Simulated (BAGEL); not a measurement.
# HF/def2-SVP (density fitting with cc-pvqz-jkfit) run of C3H3NO (isoxazole)

Aim: the energy change on altering one bond length of C3H3NO (isoxazole) at HF/def2-SVP (density fitting with cc-pvqz-jkfit), from 2 runs. 

The results are computed with BAGEL 1.2.2.

**The experiment to reproduce.**

NIST CCCBDB quotes, for the gas: dipole moment 2.9 D.

How close the calculation comes is told below.

### 1 The molecule

C3H3NO: 8 atoms, total charge 0, spin state singlet. As SMILES, `c1cnoc1`. The shape is that of a PBE0-D4/def2-TZVP optimisation.

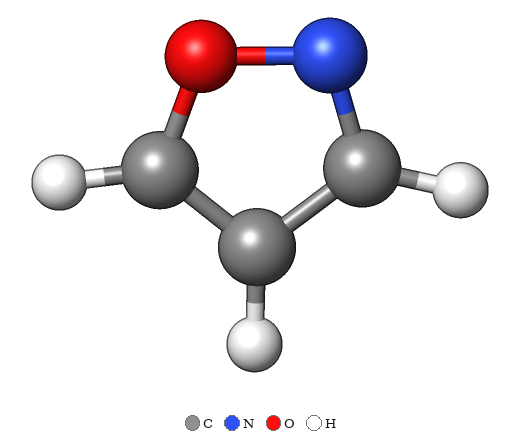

The structure, seen from a chosen angle (carbon grey, nitrogen blue, oxygen red, hydrogen white).

### 2 The energy at HF/def2-SVP (density fitting with cc-pvqz-jkfit)

Input file input.json:

```json
{ "bagel" : [

{
  "title" : "molecule",
  "basis" : "svp",
  "df_basis" : "cc-pvqz-jkfit",
  "angstrom" : true,
  "geometry" : [
    { "atom" : "C", "xyz" : [      -0.448560,       0.323920,       0.550530 ] },
    { "atom" : "C", "xyz" : [       0.930390,       0.004240,       0.565420 ] },
    { "atom" : "N", "xyz" : [       1.319760,      -0.531700,      -0.555820 ] },
    { "atom" : "O", "xyz" : [       0.201800,      -0.582400,      -1.350410 ] },
    { "atom" : "C", "xyz" : [      -0.833500,      -0.073710,      -0.683040 ] },
    { "atom" : "H", "xyz" : [      -1.046700,       0.771910,       1.325180 ] },
    { "atom" : "H", "xyz" : [       1.652480,       0.146850,       1.356160 ] },
    { "atom" : "H", "xyz" : [      -1.775670,      -0.059120,      -1.208020 ] }
  ]
},

{ "title" : "hf" },

{ "title" : "print", "file" : "orbitals.molden", "orbitals" : true }

]}
```

Command:

```console
$ BAGEL_NUM_THREADS=1 BAGEL input.json > input.out
```

What it wrote:

```text
* using 1 threads per process

  ===============================================================
  ===============================================================

  *** Geometry ***

  { "atom" : "C", "xyz" : [     -0.847656,      0.612120,      1.040351 ] },
  { "atom" : "C", "xyz" : [      1.758182,      0.008012,      1.068489 ] },
  { "atom" : "N", "xyz" : [      2.493985,     -1.004767,     -1.050348 ] },
  { "atom" : "O", "xyz" : [      0.381347,     -1.100576,     -2.551905 ] },
  { "atom" : "C", "xyz" : [     -1.575087,     -0.139292,     -1.290759 ] },
  { "atom" : "H", "xyz" : [     -1.977976,      1.458698,      2.504227 ] },
  { "atom" : "H", "xyz" : [      3.122735,      0.277506,      2.562771 ] },
  { "atom" : "H", "xyz" : [     -3.355530,     -0.111721,     -2.282827 ] },

  Number of auxiliary basis functions:      683

  Since a DF basis is specified, we compute 2- and 3-index integrals:
    o Being stored without compression. Storage requirement is 0.039 GB

  Number of basis functions:       85
  Number of electrons      :       36

    * METHOD: MOLECULE                             0.49

  *** RHF ***

  === Nuclear Repulsion ===
   163.2349378865

      * DIIS with orbital gradients will be used.

  === RHF iteration (svp) ===
      0       -244.28760645          0.01241498           0.09
      1       -244.38182935          0.00538500           0.09
      2       -244.39416996          0.00192047           0.09
      3       -244.39638028          0.00060079           0.09
      4       -244.39658222          0.00015442           0.09
      5       -244.39660916          0.00006385           0.09
      6       -244.39661653          0.00003699           0.09
      7       -244.39661908          0.00001345           0.09
      8       -244.39661947          0.00000565           0.09
      9       -244.39661950          0.00000297           0.09
     10       -244.39661951          0.00000112           0.09
     11       -244.39661951          0.00000060           0.09
     12       -244.39661951          0.00000023           0.09
     13       -244.39661951          0.00000010           0.09
     14       -244.39661951          0.00000005           0.09
     15       -244.39661951          0.00000003           0.09
     16       -244.39661951          0.00000001           0.09
     17       -244.39661951          0.00000001           0.09
    * SCF iteration converged.

    * Permanent dipole moment:
           (    0.925906,    -0.530356,    -0.787264) a.u.

    * METHOD: HF                                   1.78

    * METHOD: PRINT                                0.02

  ===============================================================
```

Wall time 2.5 s (1 thread of Arm Neoverse V1, shared host); peak memory 0.14 GiB.

### 3 The distorted shape at the same level

Input file job.json:

```json
{ "bagel": [

{
  "title": "molecule",
  "basis": "svp",
  "df_basis": "cc-pvqz-jkfit",
  "angstrom": true,
  "geometry": [
    { "atom": "C", "xyz": [   -1.026220,    0.209834,   -0.082049 ] },
    { "atom": "C", "xyz": [    0.352730,   -0.109846,   -0.067159 ] },
    { "atom": "N", "xyz": [    0.742100,   -0.645786,   -1.188399 ] },
    { "atom": "O", "xyz": [   -0.375860,   -0.696486,   -1.982989 ] },
    { "atom": "C", "xyz": [   -1.411160,   -0.187796,   -1.315619 ] },
    { "atom": "H", "xyz": [   -1.624360,    0.657824,    0.692601 ] },
    { "atom": "H", "xyz": [    1.652480,    0.146850,    1.356160 ] },
    { "atom": "H", "xyz": [   -2.353330,   -0.173206,   -1.840599 ] }
  ]
},
{
  "title": "hf"
},
{
  "title": "print",
  "file": "orbitals.molden",
  "orbitals": true
}

]}
```

Command:

```console
$ BAGEL_NUM_THREADS=1 BAGEL job.json > job.out
```

What it wrote:

```text
* using 1 threads per process

  ===============================================================
  ===============================================================

  *** Geometry ***

  { "atom" : "C", "xyz" : [     -1.939275,      0.396529,     -0.155050 ] },
  { "atom" : "C", "xyz" : [      0.666563,     -0.207579,     -0.126912 ] },
  { "atom" : "N", "xyz" : [      1.402366,     -1.220359,     -2.245749 ] },
  { "atom" : "O", "xyz" : [     -0.710272,     -1.316168,     -3.747306 ] },
  { "atom" : "C", "xyz" : [     -2.666706,     -0.354883,     -2.486160 ] },
  { "atom" : "H", "xyz" : [     -3.069596,      1.243107,      1.308826 ] },
  { "atom" : "H", "xyz" : [      3.122735,      0.277506,      2.562771 ] },
  { "atom" : "H", "xyz" : [     -4.447149,     -0.327312,     -3.478228 ] },

  Number of auxiliary basis functions:      683

  Since a DF basis is specified, we compute 2- and 3-index integrals:
    o Being stored without compression. Storage requirement is 0.039 GB

  Number of basis functions:       85
  Number of electrons      :       36

    * METHOD: MOLECULE                             0.49

  *** RHF ***

  === Nuclear Repulsion ===
   160.5358455622

      * DIIS with orbital gradients will be used.

  === RHF iteration (svp) ===
      0       -244.09510518          0.01332895           0.09
      1       -244.20972405          0.00706779           0.09
      2       -244.23332699          0.00203227           0.09
      3       -244.23627383          0.00072493           0.09
      4       -244.23659880          0.00022881           0.09
      5       -244.23665955          0.00010641           0.09
      6       -244.23667658          0.00006123           0.09
      7       -244.23668434          0.00002005           0.09
      8       -244.23668518          0.00000680           0.09
      9       -244.23668523          0.00000358           0.09
     10       -244.23668524          0.00000113           0.09
     11       -244.23668525          0.00000054           0.09
     12       -244.23668525          0.00000023           0.09
     13       -244.23668525          0.00000008           0.09
     14       -244.23668525          0.00000003           0.09
     15       -244.23668525          0.00000002           0.09
     16       -244.23668525          0.00000001           0.09
     17       -244.23668525          0.00000000           0.09
    * SCF iteration converged.

    * Permanent dipole moment:
           (    1.043756,    -0.512218,    -0.671204) a.u.

    * METHOD: HF                                   1.75

    * METHOD: PRINT                                0.02

  ===============================================================
```

It took 2.4 s on 1 thread of Arm Neoverse V1, shared host; peak memory 0.14 GiB.

### 4 Results

Level: HF/def2-SVP (density fitting with cc-pvqz-jkfit).

| quantity | value |
| --- | --- |
| first shape: total energy | -244.39662 Eh |
| first shape: dipole moment | 3.37 D |
| first shape: HOMO energy | -10.25 eV |
| first shape: LUMO energy | 3.51 eV |
| first shape: HOMO–LUMO gap | 13.76 eV |
| distorted shape: total energy | -244.23669 Eh |
| distorted shape: dipole moment | 3.41 D |
| distorted shape: HOMO energy | -10.47 eV |
| distorted shape: LUMO energy | 1.05 eV |
| distorted shape: HOMO–LUMO gap | 11.52 eV |
| energy change with the C2–H7 bond stretched from 1.080 to 1.944 Å | 4.352 eV |

In words: With the C2–H7 bond stretched from 1.080 to 1.944 Å the energy rises by 4.35 eV (420 kJ/mol). The first shape isn't relaxed at this level, so the change isn't measured from a minimum. A restricted reference can't describe the breaking bond well at this length. The measured dipole moment is 2.90 D (NIST CCCBDB); the computed value is 0.47 D (16 %) too high.
